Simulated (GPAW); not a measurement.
# X-ray absorption near the O K edge of HfO₂

HfO₂ in the cubic space group Fm3̄m, a = 5.115 Å. The absorbing O atom has four Hf at 2.21 Å and six O at 2.56 Å as nearest neighbours. GPAW gave the spectrum, with RPBE and dipole transitions into the empty bands. One of the 18 atoms of the repeated cell carries a full core hole. The lines are broadened by a Gaussian of 0.9 eV full width that widens to 3.5 eV at 25 eV.

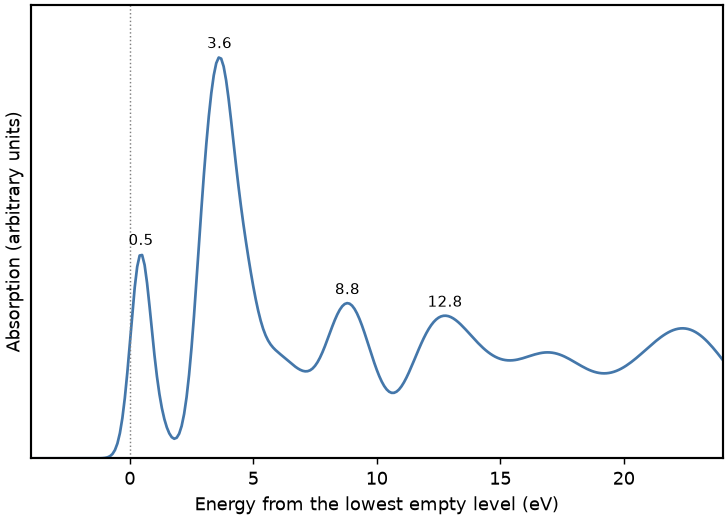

**At what energy does the absorption peak in the range shown?** 3.6 eV above the lowest empty level.

**Where does the second highest maximum lie, and how high is it beside the highest?** At 0.5 eV, with 51 % of the height.

**At what energy does the curve first reach half of its greatest height?** At about 0.4 eV.

The holes repeat every 6.3 Å, close enough that they may still act on each other. Pure HfO₂ takes this form only at high temperature.

Unless a measurement is named, the values are calculated.

What the underlying runs cost (GPAW, RPBE, HfO2, cutoff 500 eV), all on 4 MPI ranks of Intel Xeon Platinum 8375C at 2.90GHz (Ice Lake), shared host:

| run | atoms | k-mesh | spectrum's k-mesh | empty bands | core hole | wall time |
| --- | --- | --- | --- | --- | --- | --- |
| SCF | 3 | 8×8×8 | – | – | – | 5.5 s |
| core-level spectrum | 18 | 3×4×4 | 4×5×5 | 152 | FCH | 4.1 min |
